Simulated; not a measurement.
# Refractive index and extinction of BaTiO₃

BaTiO₃ in the tetragonal space group P4mm, with a = 4.000 Å and c = 4.018 Å. The run used r²SCAN, for independent particles, on a mesh of 6 × 6 × 6 k-points, with Gaussian lines of 0.25 eV full width. The curves follow from the dielectric function for the field along the optic axis.

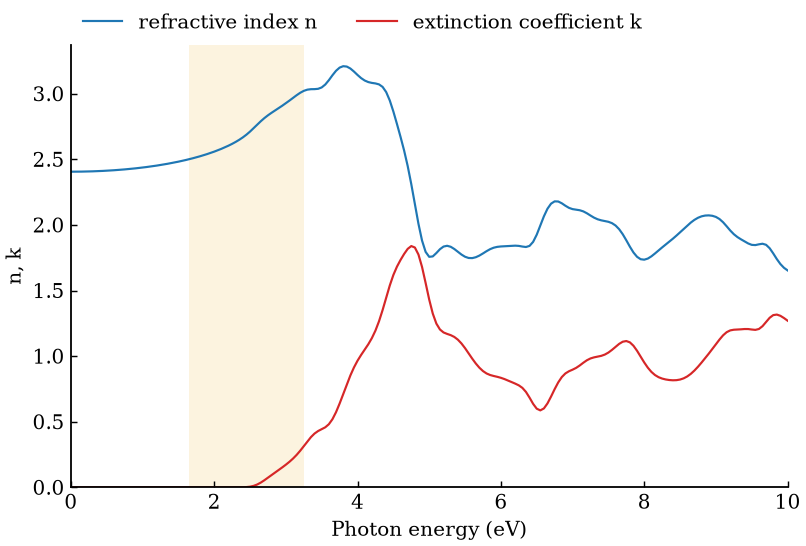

Far below the gap n is 2.41, and at 2 eV it has grown to 2.56. The smallest vertical gap on the mesh is 2.44 eV. n is largest at 3.8 eV, with 3.21. k, which sets how fast the wave dies away, is largest at 4.8 eV (1.84). Visible light is shaded.

Small bumps, above all near the onset, can be left over from the k-mesh. Excitons are missing, so measured absorption is stronger near its onset. Local fields are left out too. The smallest gap of all, 2.19 eV on the mesh, is indirect; the weak absorption that sets in there needs phonons and is missing here. r²SCAN as a rule gives too small gaps, so direct absorption probably starts at a higher energy in the real crystal.

Unless a measurement is named, the values are calculated.

Cost of the run (SCF and optical response, r2SCAN, BaTiO3, 5 atoms, k-mesh 6×6×6, cutoff 500 eV, dense mesh 6×6×6): 26 s of wall time on 4 threads of Intel Xeon Platinum 8559C (Emerald Rapids), shared host.
